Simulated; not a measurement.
# LaPb₃ in the zone of its parent lattice

LaPb₃ in the cubic space group Pm3̄m, with a = 4.893 Å. Its primitive cell is four times as large as that of a simpler lattice with one atom a cell, if the elements that take turns on its sites are counted as one. The map shows how much of each wave vector k of the small cell the states hold. For this picture levels are drawn 160 meV wide (full width at half height); dark means much weight. Calculated with the LDA+U functional (a plane-wave cutoff of 420 eV and 8 × 8 × 8 k-points). Zero is the Fermi level. Labels are those of the small cell's zone, taken as ideal.

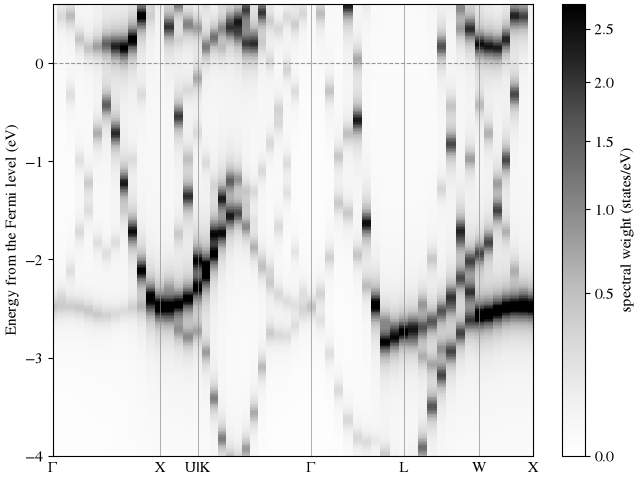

Between −4.0 eV and the Fermi level, 16 % of the weight lies in levels that hold at least 0.8 of a state (levels at one energy counted together), and 48 % in levels under half. Some bands run through, others break up into pieces. Deeper bands aren't counted, and may be mixed less or more.

Spin–orbit coupling is left out. It splits the 6p states of Pb by over 1 eV, so the real states there look different.

Run time: 14 s on 4 threads of Intel Xeon Platinum 8259CL at 2.50GHz (Skylake/Cascade Lake), shared host (SCF, states at listed k-points, bands and DOS, LDA+U, LaPb3, 4 atoms, k-mesh 8×8×8, cutoff 420 eV, dense mesh 10×10×10).
